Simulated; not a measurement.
# How settings change the result for liquid Al2O3 at 2400 K (135 atoms)

Aim: see how far forces, energy, pressure and gap of liquid Al2O3 at 2400 K (135 atoms) move when the settings change, and what each change costs. A setting counts as converged where the r.m.s. difference of forces stays under 1 % of the r.m.s. force.

Method: Kohn-Sham DFT, PBE, PAW (set soft_2), plane waves.

## (1) Set-up

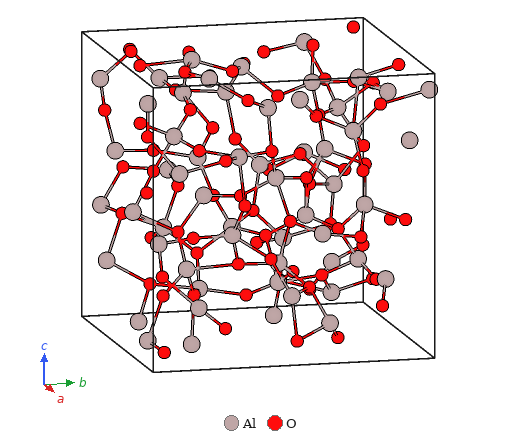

The starting structure, seen slightly off an axis (aluminium light grey, oxygen red). Bonds to atoms that aren't drawn are left out. Some periodic images of atoms are drawn too.

The cell holds 135 atoms: 54 Al and 81 O. Cell: a = 11.608 Å, b = 11.608 Å, c = 11.608 Å, α = 90.0°, β = 90.0°, γ = 90.0°. 135 atoms (54 Al, 81 O) placed at random at 2.92 g/cm³, melted at 4500 K for 20 ps at fixed volume with the Morse and Coulomb pair potential with partial charges (Pedone, Malavasi, Menziani, Cormack and Segre, J. Phys. Chem. B 110, 11780 (2006)). Snapshot at the end of a hold of 20 ps at 2400 K and fixed volume. The starting density is a measured one.

Limits known from the start: The starting topology of bonds comes from the classical model, and needn't be the one that DFT or experiment would give. Only the Γ point is sampled in the main run, in a cell whose shortest periodic width is 12 Å.

## (2) Plane-wave single point

This run is the reference for what follows, at a cutoff of 420 eV.

Contents of input.yaml:

```yaml
crystal:
  lattice:
    - [11.6084, 0.0, 0.0]
    - [0.0, 11.6084, 0.0]
    - [0.0, 0.0, 11.6084]
  atoms:
    - { symbol: Al, position: [0.49206, 0.73836, 0.64875] }
    - { symbol: Al, position: [0.50308, 0.66782, 0.42222] }
    - { symbol: Al, position: [0.18017, 0.24431, 0.33566] }
    - { symbol: Al, position: [0.51847, 0.85022, 0.26179] }
    - { symbol: Al, position: [0.78477, 0.8803, 0.24176] }
    - { symbol: Al, position: [0.53637, 0.04576, 0.46982] }
    - { symbol: Al, position: [0.92405, 0.00051, 0.92866] }
    - { symbol: Al, position: [0.06626, 0.05125, 0.40239] }
    - { symbol: Al, position: [0.86837, 0.63555, 0.4298] }
    - { symbol: Al, position: [0.50258, 0.57018, 0.19068] }
    - { symbol: Al, position: [0.39664, 0.31637, 0.1597] }
    - { symbol: Al, position: [0.75268, 0.97381, 0.71822] }
    - { symbol: Al, position: [0.85744, 0.66446, 0.11195] }
    - { symbol: Al, position: [0.51606, 0.30245, 0.51145] }
    - { symbol: Al, position: [0.35058, 0.27039, 0.84132] }
    - { symbol: Al, position: [0.06139, 0.87266, 0.16046] }
    - { symbol: Al, position: [0.50646, 0.95869, 0.84195] }
    - { symbol: Al, position: [0.70969, 0.0543, 0.05157] }
    - { symbol: Al, position: [0.44541, 0.45367, 0.94246] }
    - { symbol: Al, position: [0.19617, 0.4624, 0.80473] }
    - { symbol: Al, position: [0.07722, 0.25585, 0.84034] }
    - { symbol: Al, position: [0.08591, 0.76918, 0.94274] }
    - { symbol: Al, position: [0.71951, 0.479, 0.85044] }
    - { symbol: Al, position: [0.34817, 0.79868, 0.11356] }
    - { symbol: Al, position: [0.69038, 0.82977, 0.48738] }
    - { symbol: Al, position: [0.76471, 0.34148, 0.41898] }
    - { symbol: Al, position: [0.4459, 0.70461, 0.87512] }
    - { symbol: Al, position: [0.00981, 0.78725, 0.53979] }
    - { symbol: Al, position: [0.15, 0.59445, 0.53307] }
    - { symbol: Al, position: [0.3407, 0.44696, 0.35996] }
    - { symbol: Al, position: [0.28172, 0.8242, 0.47893] }
    - { symbol: Al, position: [0.80178, 0.07009, 0.40816] }
    [... 97 atom lines left out ...]
    - { symbol: O, position: [0.29236, 0.50158, 0.92155] }
    - { symbol: O, position: [0.13588, 0.96431, 0.23005] }
    - { symbol: O, position: [0.5049, 0.07875, 0.97658] }
    - { symbol: O, position: [0.36081, 0.94207, 0.15676] }
    - { symbol: O, position: [0.59609, 0.75972, 0.38715] }
    - { symbol: O, position: [0.06503, 0.94844, 0.98198] }
kpoints:
  mp_grid: { grid: [1, 1, 1] }
hamiltonian:
  xc: pbe
scf:
  occupations: { method: fermi_dirac, width: 0.207 }
output:
  forces: true
  stress: true
  populations: true
  dos:
    method: { smearing: { sigma: 0.15 } }
    de: 0.1
    projected: { site_lists: { Al: [Al], O: [O] } }
  eigenvalues: true
  write_density: true
  write_potential: true
  volumetric_format: npy
```

On the command line:

```sh
$ dft run input.yaml --threads 8 --pin off --max-ram 15872MiB --backend cpu --events-out ev --progress --plain --runs-dir out
```

Numbers of over 12 decimals in the logs are rounded to 6 here.

Log:

```text
band count auto-derived: 478 (N_el = 648.0; filled up to band 324; 459 by the electrons, moments and atoms)
Engine: dft, x86_64-unknown-linux-gnu
Pseudopotentials: kind: paw
Pseudopotential: Al, paw, valence charge 3, recommended cutoff 420 eV (normal), Al.paw
Pseudopotential: O, paw, valence charge 6, recommended cutoff 420 eV (normal), O.paw
[... 5 lines on functional and potentials left out ...]
Crystal: 135 atoms, lattice volume = 1564.289 Å³
Basis set: ecut = 420 eV, 30647 PW (Γ), exchange–correlation on 160×160×160 points (8 copies of the dense FFT grid, shifted against one another)
Bands: 478, of which v1, the nominal top of the filled ones, is band 324 counted from 1 (323 counted from 0)
Symmetry: 1 space group operations
Space group: P1 (ITA 1), of the structure as read, at distance tolerance 1.2e-4 Å
k-points: 1
[... 5 lines on functional and potentials left out ...]
Initial density: superposition of atomic densities (neutral atoms: chi_scale 0, normalization atom), corrected by the library's trained network
Initial wavefunctions: pseudopotential atomic-orbital guess
Functional: x = pbe(κ = 0.804, μ = 0.219515), c = pbe(β = 0.066725)
SCF iter   1: F=—  HF=-75106.705111 eV  |F-HF|=—  |Δ(HF+E_count)|=         —  Δρ=3.39e-3  dr2=2.53e-1  ethr=1.77e-3  ⟨swp⟩=5.0  Hψ=2020  notcnv=0  defer=73
preconditioner: auto → Resta (q_TF=auto, 2.356 Å⁻¹)  ε∞=3.5  [insulator: Δε(μ)=1.323 eV  Ē_g=15.019 eV  σ=0.207 eV  W_gap=0.92  n_scr=340 (ndim 8)  ℏωp=23.9 eV  f_vac=0.045  D(μ)=0.83/eV (n_scr^D=0)  ε∞_Penn≈3.5]
SCF iter   2: F=—  HF=-75106.678266 eV  |F-HF|=—  |Δ(HF+E_count)|=   2.68e-2  Δρ=1.88e-3  dr2=6.03e-2  ethr=3.90e-5  ⟨swp⟩=3.0  Hψ=822  notcnv=0  defer=73
SCF iter   3: F=—  HF=-75106.680049 eV  |F-HF|=—  |Δ(HF+E_count)|=   1.78e-3  Δρ=9.24e-4  dr2=1.94e-2  ethr=9.30e-6  ⟨swp⟩=2.0  Hψ=637  notcnv=0  defer=73
SCF iter   4: F=—  HF=-75106.679178 eV  |F-HF|=—  |Δ(HF+E_count)|=   8.71e-4  Δρ=3.40e-4  dr2=1.91e-3  ethr=3.00e-6  ⟨swp⟩=2.0  Hψ=633  notcnv=0  defer=73
SCF iter   5: F=—  HF=-75106.679326 eV  |F-HF|=—  |Δ(HF+E_count)|=   1.48e-4  Δρ=2.03e-4  dr2=6.84e-4  ethr=2.95e-7  ⟨swp⟩=2.0  Hψ=646  notcnv=0  defer=73
SCF iter   6: F=—  HF=-75106.679413 eV  |F-HF|=—  |Δ(HF+E_count)|=   8.70e-5  Δρ=6.98e-5  dr2=7.99e-5  ethr=1.06e-7  ⟨swp⟩=2.0  Hψ=645  notcnv=0  defer=73
SCF iter   7: F=—  HF=-75106.680091 eV  |F-HF|=—  |Δ(HF+E_count)|=   6.78e-4  Δρ=2.90e-5  dr2=1.49e-5  ethr=1.23e-8  ⟨swp⟩=2.0  Hψ=802  notcnv=0  defer=73
SCF iter   8: F=—  HF=-75106.680101 eV  |F-HF|=—  |Δ(HF+E_count)|=   1.00e-5  Δρ=1.24e-5  dr2=2.81e-6  ethr=2.29e-9  ⟨swp⟩=2.0  Hψ=640  notcnv=0  defer=73
SCF iter   9: F=—  HF=-75106.680103 eV  |F-HF|=—  |Δ(HF+E_count)|=   2.30e-6  Δρ=8.10e-6  dr2=9.60e-7  ethr=4.33e-10  ⟨swp⟩=2.0  Hψ=711  notcnv=0  defer=73
SCF iter  10: F=-75106.680104 eV  HF=-75106.680104 eV  |F-HF|=4.97e-8  |Δ(HF+E_count)|=   1.02e-7  Δρ=2.10e-6  dr2=7.19e-8  ethr=1.54e-11  ⟨swp⟩=19.0  Hψ=4078  notcnv=0
SCF 1 converged in 10 iterations: F = -75106.680104 eV  dr2 = 7.19e-8
  greatest PAW one-centre occupation: 0.874 electrons in one spin orbital (limit 2), on the O atom at site 119 (counted from 0), in its partial waves of l = 0
SCF converged after 10 iterations
Free energy (F): -75106.680104 eV
Harris-Foulkes:  -75106.680104 eV  (|F-HF|=4.97e-8)
Internal energy: -75106.484649 eV  (E = F + TS)
E sigma→0 (E₀):  -75106.582376 eV
Entropy (-TS):   -0.195455 eV (-1.448 meV/atom)
Fermi energy:    6.407264 eV
--- Per-component energies (eV) ---
  E_band       = -1234.743688
  E_kinetic    = 15789.740555
  E_local      = -36531.297491  (includes V_loc(G=0)·N_el)
  E_nonlocal   = 4432.809201
  E_hartree    = 13762.315766
  E_xc         = -8204.716991
  E_vxc        = -9296.433111  (∫ρ·V_xc dr)
  E_paw        = -38100.063167  (= ΣΔE_a)
  E_vpaw       = -3154.387730  (= ΣTr[D̂ρ^β])
  E_aug_tail   = 0.203258  (compensation charges beyond the density's cutoff)
  E_ewald      = -26255.475780
  E_smearing   = -0.195455  (= −TS)
  E_closure    = 0.000000  (closes the sum)
  Σ components = -75106.680104   (vs F -75106.680104, Δ=0.00e0)
--- Forces (eV/Å), atoms counted from 1 ---
  atom   1  Al     0.42345812     1.02167443    -4.47272367
  atom   2  Al    -2.37322520    -5.45550437     0.78679887
  atom   3  Al     3.36959178    -0.14307714     0.67479115
  atom   4  Al     1.02419948     2.55996533     4.15875503
  atom   5  Al     1.12617914    -0.10560273     2.04832487
  atom   6  Al     2.66346597     2.72733563     3.13843926
  atom   7  Al     5.17527714    -3.07724678     7.67993047
  atom   8  Al    -1.45212873    -2.73651182    -0.59834492
  atom   9  Al     2.11891337     1.92904480    -1.45080582
  atom  10  Al    -1.76977597     2.00653674     2.37289592
  atom  11  Al    -0.24059533    -0.65246384    -2.15074524
  atom  12  Al    -0.91969547     0.12287574     1.54142047
  atom  13  Al    -0.51041004     1.85556735    -2.55795103
  atom  14  Al    -1.23936823    -2.99563713    -0.52791279
[...]
atom 134  O      2.06895076     4.65557696    -1.75817300
  atom 135  O      0.95489758     1.60252074     0.01914475
  max |Σ_I F_I| component: 1.16e-4 eV/Å
--- Stress (GPa, compression-positive) ---
        9.739203       0.692377       0.921901
        0.692373       5.849491       1.759927
        0.921888       1.759922       6.557037
  P = ⅓ Tr σ = 7.3819 GPa (73.819 kbar)
--- Band table (eV) ---
  k-point 0: bands = ["-15.7513", "-15.1316", "-14.8192", "-14.7561", [... 462 levels ...], "16.0016", "16.0217", "16.1161", "16.1490", "16.1887", "16.2100", "16.2304", "16.2472", "16.2860", "16.3244", "16.3687", "16.4007"]
--- Löwdin populations: 135 sites ---
  site symbol       q [e]
     0     Al      1.6309
     1     Al      1.6106
     2     Al      1.6312
[...]
134      O      6.7803
  spilling = 0.008763 (of n_electrons = 648.000000)
```

It took 11 s on 8 threads of Intel Xeon Platinum 8488C (Sapphire Rapids), shared host; peak memory 2.3 GiB.

The run gave:

| Item | Value |
| --- | --- |
| free energy | -75106.6801 eV |
| free energy per atom | -556.3458 eV/atom |
| SCF cycles | 10 |
| pressure | 7.382 GPa |
| r.m.s. force component | 2.475 eV/Å |
| longest force | 10.86 eV/Å |
| Fermi energy | 6.407 eV |
| gap (highest filled to lowest empty level) | 1.273 eV |
| levels partly filled by over 2 per cent | 2 |
| spilling of the projection | 0.008763 |

The r.m.s. force component of 2.5 eV/Å and the pressure of 7.4 GPa set the scale for the differences below.

## (3) Cutoff 600 eV

The basis is enlarged, to see how much basis error the reference still holds. It goes from 420 to 600 eV.

input.yaml, the sections that differ from step 2:

```yaml
output:
  forces: true
  stress: true
  populations: intrinsic
  dos:
    method: { smearing: { sigma: 0.08 } }
    de: 0.1
    projected: { site_lists: { Al: [Al], O: [O] } }
  eigenvalues: true
basis:
  ecutwfc: "600 eV"
# crystal, kpoints, hamiltonian, scf: as in step 2
```

Log:

```text
[...]
Crystal: 135 atoms, lattice volume = 1564.289 Å³
Basis set: ecut = 600 eV, 52179 PW (Γ), exchange–correlation on 192×192×192 points (8 copies of the dense FFT grid, shifted against one another)
Bands: 478, of which v1, the nominal top of the filled ones, is band 324 counted from 1 (323 counted from 0)
Symmetry: 1 space group operations
[...]
k-points: 1
[...]
SCF iter   1: F=—  HF=-75107.178832 eV  |F-HF|=—  |Δ(HF+E_count)|=         —  Δρ=3.50e-3  dr2=2.56e-1  ethr=1.77e-3  ⟨swp⟩=5.0  Hψ=2032  notcnv=0  defer=73
[...]
SCF iter   9: F=—  HF=-75107.147296 eV  |F-HF|=—  |Δ(HF+E_count)|=   2.02e-6  Δρ=7.60e-6  dr2=8.71e-7  ethr=4.51e-10  ⟨swp⟩=2.0  Hψ=647  notcnv=0  defer=73
SCF iter  10: F=-75107.147297 eV  HF=-75107.147296 eV  |F-HF|=4.43e-8  |Δ(HF+E_count)|=   1.74e-7  Δρ=2.02e-6  dr2=6.98e-8  ethr=1.54e-11  ⟨swp⟩=16.0  Hψ=2866  notcnv=0
SCF 1 converged in 10 iterations: F = -75107.147297 eV  dr2 = 6.98e-8
[...]
SCF converged after 10 iterations
Free energy (F): -75107.147297 eV
[...]
Internal energy: -75106.952010 eV  (E = F + TS)
E sigma→0 (E₀):  -75107.049653 eV
Entropy (-TS):   -0.195286 eV (-1.447 meV/atom)
Fermi energy:    6.407691 eV
[...]
Σ components = -75107.147297   (vs F -75107.147297, Δ=0.00e0)
--- Forces (eV/Å), atoms counted from 1 ---
  atom   1  Al     0.42323366     1.02162937    -4.47244868
  atom   2  Al    -2.37296857    -5.45634519     0.78660078
  atom   3  Al     3.37042507    -0.14354576     0.67483385
  atom   4  Al     1.02340843     2.56022304     4.15939781
[...]
atom 135  O      0.95440245     1.60537041     0.01863085
  max |Σ_I F_I| component: 7.71e-5 eV/Å
--- Stress (GPa, compression-positive) ---
        9.745566       0.692314       0.921780
        0.692310       5.855164       1.759153
        0.921767       1.759149       6.562390
  P = ⅓ Tr σ = 7.3877 GPa (73.877 kbar)
--- Band table (eV) ---
[...]
--- intrinsic populations: 135 sites ---
  site symbol       q [e]
     0     Al      1.6397
     1     Al      1.6186
     2     Al      1.6403
[...]
134      O      6.8436
  spilling = 0.000000 (of n_electrons = 648.000000)
```

Wall time 16 s (8 threads); peak memory 3.6 GiB.

Forces differ from the reference by 0.77 meV/Å r.m.s., 0.031 % of their size, well within a tolerance of 1 %; the energy by -3.5 meV/atom. It took 16 s and 10 cycles; the reference's time can't be set against it, since the two runs asked for unlike analyses.

## (4) Cutoff 500 eV

The basis is enlarged, to see how much basis error the reference still holds. It goes from 420 to 500 eV.

Changes to input.yaml since step 3:

```diff
@@ -16,3 +16,3 @@
   stress: true
-  populations: intrinsic
+  populations: true
   dos:
@@ -23,2 +23,2 @@
 basis:
-  ecutwfc: "600 eV"
+  ecutwfc: "500 eV"
```

Log:

```text
[...]
Crystal: 135 atoms, lattice volume = 1564.289 Å³
Basis set: ecut = 500 eV, 39607 PW (Γ), exchange–correlation on 180×180×180 points (8 copies of the dense FFT grid, shifted against one another)
Bands: 478, of which v1, the nominal top of the filled ones, is band 324 counted from 1 (323 counted from 0)
Symmetry: 1 space group operations
[...]
k-points: 1
[...]
SCF iter   1: F=—  HF=-75107.120647 eV  |F-HF|=—  |Δ(HF+E_count)|=         —  Δρ=3.55e-3  dr2=2.56e-1  ethr=1.77e-3  ⟨swp⟩=5.0  Hψ=2032  notcnv=0  defer=73
[...]
SCF iter   9: F=—  HF=-75107.092423 eV  |F-HF|=—  |Δ(HF+E_count)|=   1.98e-6  Δρ=7.72e-6  dr2=8.89e-7  ethr=4.68e-10  ⟨swp⟩=2.0  Hψ=647  notcnv=0  defer=73
SCF iter  10: F=-75107.092423 eV  HF=-75107.092423 eV  |F-HF|=3.98e-8  |Δ(HF+E_count)|=   1.97e-7  Δρ=2.04e-6  dr2=7.01e-8  ethr=1.54e-11  ⟨swp⟩=15.0  Hψ=2843  notcnv=0
SCF 1 converged in 10 iterations: F = -75107.092423 eV  dr2 = 7.01e-8
[...]
SCF converged after 10 iterations
Free energy (F): -75107.092423 eV
[...]
Internal energy: -75106.897169 eV  (E = F + TS)
E sigma→0 (E₀):  -75106.994796 eV
Entropy (-TS):   -0.195254 eV (-1.446 meV/atom)
Fermi energy:    6.407962 eV
[...]
Σ components = -75107.092423   (vs F -75107.092423, Δ=0.00e0)
--- Forces (eV/Å), atoms counted from 1 ---
  atom   1  Al     0.42322407     1.02146888    -4.47233304
  atom   2  Al    -2.37320733    -5.45665865     0.78667885
  atom   3  Al     3.37070137    -0.14371771     0.67462732
  atom   4  Al     1.02316829     2.56067706     4.15971688
[...]
atom 135  O      0.95523613     1.60505420     0.01899091
  max |Σ_I F_I| component: 9.26e-5 eV/Å
--- Stress (GPa, compression-positive) ---
        9.755768       0.692431       0.921993
        0.692427       5.863764       1.759414
        0.921979       1.759409       6.571262
  P = ⅓ Tr σ = 7.3969 GPa (73.969 kbar)
--- Band table (eV) ---
[...]
--- Löwdin populations: 135 sites ---
  site symbol       q [e]
     0     Al      1.6317
     1     Al      1.6115
     2     Al      1.6321
[...]
134      O      6.7793
  spilling = 0.008821 (of n_electrons = 648.000000)
```

Wall time 12 s (8 threads); peak memory 2.9 GiB.

Forces differ from the reference by 0.88 meV/Å r.m.s., 0.035 % of their size, well within a tolerance of 1 %; the energy by -3.1 meV/atom.

## (5) Dispersion D3(BJ)

Semilocal functionals miss long-range dispersion, so a term for it is added. Such a term doesn't depend on the density, so the levels stay.

This step: Kohn-Sham DFT, PBE+D3(BJ), PAW (set soft_2), plane waves.

input.yaml, the sections that differ from step 4:

```yaml
hamiltonian:
  xc: pbe
  dispersion: d3bj
output:
  forces: true
  stress: true
  populations: true
  dos:
    method: { smearing: { sigma: 0.1 } }
    de: 0.1
    projected: { site_lists: { Al: [Al], O: [O] } }
  eigenvalues: true
# crystal, kpoints, scf: as in step 4
# basis: removed
```

Log:

```text
[...]
Crystal: 135 atoms, lattice volume = 1564.289 Å³
Basis set: ecut = 420 eV, 30647 PW (Γ), exchange–correlation on 160×160×160 points (8 copies of the dense FFT grid, shifted against one another)
Bands: 478, of which v1, the nominal top of the filled ones, is band 324 counted from 1 (323 counted from 0)
Symmetry: 1 space group operations
[...]
k-points: 1
[...]
SCF iter   1: F=—  HF=-75129.962023 eV  |F-HF|=—  |Δ(HF+E_count)|=         —  Δρ=3.39e-3  dr2=2.53e-1  ethr=1.77e-3  ⟨swp⟩=5.0  Hψ=2020  notcnv=0  defer=73
[...]
SCF iter   9: F=—  HF=-75129.937015 eV  |F-HF|=—  |Δ(HF+E_count)|=   2.30e-6  Δρ=8.10e-6  dr2=9.60e-7  ethr=4.33e-10  ⟨swp⟩=2.0  Hψ=711  notcnv=0  defer=73
SCF iter  10: F=-75129.937015 eV  HF=-75129.937015 eV  |F-HF|=4.98e-8  |Δ(HF+E_count)|=   1.02e-7  Δρ=2.10e-6  dr2=7.19e-8  ethr=1.54e-11  ⟨swp⟩=15.0  Hψ=2831  notcnv=0
SCF 1 converged in 10 iterations: F = -75129.937015 eV  dr2 = 7.19e-8
[...]
SCF converged after 10 iterations
Free energy (F): -75129.937015 eV
[...]
Internal energy: -75129.741560 eV  (E = F + TS)
E sigma→0 (E₀):  -75129.839288 eV
Entropy (-TS):   -0.195455 eV (-1.448 meV/atom)
Fermi energy:    6.407264 eV
[...]
Σ components = -75129.937015   (vs F -75129.937015, Δ=0.00e0)
--- Forces (eV/Å), atoms counted from 1 ---
  atom   1  Al     0.42601352     1.01914313    -4.47741967
  atom   2  Al    -2.37552677    -5.45731717     0.78200854
  atom   3  Al     3.37397451    -0.14317908     0.67875373
  atom   4  Al     1.03009556     2.55759187     4.14903138
[...]
atom 135  O      0.95423988     1.60432781     0.01840980
  max |Σ_I F_I| component: 1.17e-4 eV/Å
--- Stress (GPa, compression-positive) ---
        7.260894       0.689331       0.924154
        0.689328       3.376701       1.757896
        0.924141       1.757891       4.091098
  P = ⅓ Tr σ = 4.9096 GPa (49.096 kbar)
--- Band table (eV) ---
[...]
--- Löwdin populations: 135 sites ---
  site symbol       q [e]
     0     Al      1.6309
     1     Al      1.6106
     2     Al      1.6312
[...]
134      O      6.7803
  spilling = 0.008763 (of n_electrons = 648.000000)
```

It took 9.9 s on 8 threads; peak memory 2.3 GiB; 72 s of CPU time.

Forces differ from the reference by 4.7 meV/Å r.m.s., 0.19 % of their size; the pressure by -2.5 GPa.

[end of part 1 of 3]

[Logs are printed without paths, hosts, clocks, repeated set-up lines and the standing remarks that a program may print on its own settings, such as how far it seeks lower states.]

[Hosts, paths, dates, database ids (printed as entryN), source tags and the programs' standing remarks are cut or masked in the printed files.]
